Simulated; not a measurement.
# Density of states of TaSe₂

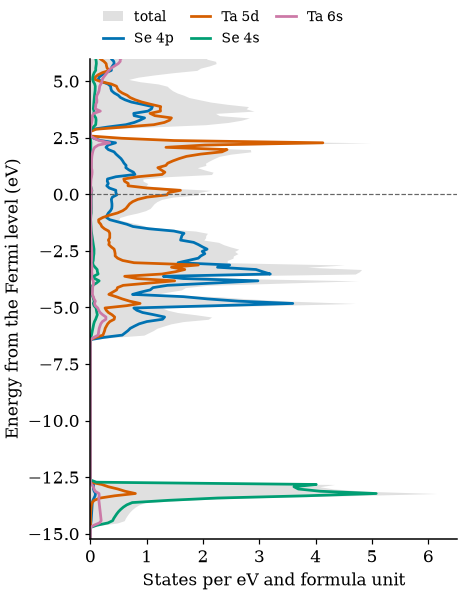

TaSe₂ (space group P3̄m1, No. 164); a = 3.510 Å and c = 6.600 Å. An LDA calculation by the program (a plane-wave cutoff of 420 eV and 12 × 12 × 6 k-points); the density of states was taken on 18 × 18 × 8 k-points. Zero is the Fermi level. Much of the empty weight without a curve is what the projection leaves unassigned; the run counts them as Ta 6p, though other empty shells have a part in them.

At the Fermi level the density of states is 1.9 states per eV and formula unit, mostly Ta 5d (71 %) with Se 4p (25 %). From the Fermi level filled states run without a break down to −6.3 eV; the lowest 1 eV of this range is mainly Se 4p (60 %) with Ta 5d (21 %) and Ta 6s (13 %). The highest peak of filled states in the plot, at about −13.2 eV, is mainly Se 4s (84 %) with Ta 5d (11 %).

The run has no spin–orbit coupling, which matters for Ta.

Run time: 9.1 s on 4 threads of Arm Neoverse V2, shared host (SCF, fields at the nuclei and DOS, LDA, TaSe2, 3 atoms, k-mesh 12×12×6, cutoff 420 eV, dense mesh 18×18×8).
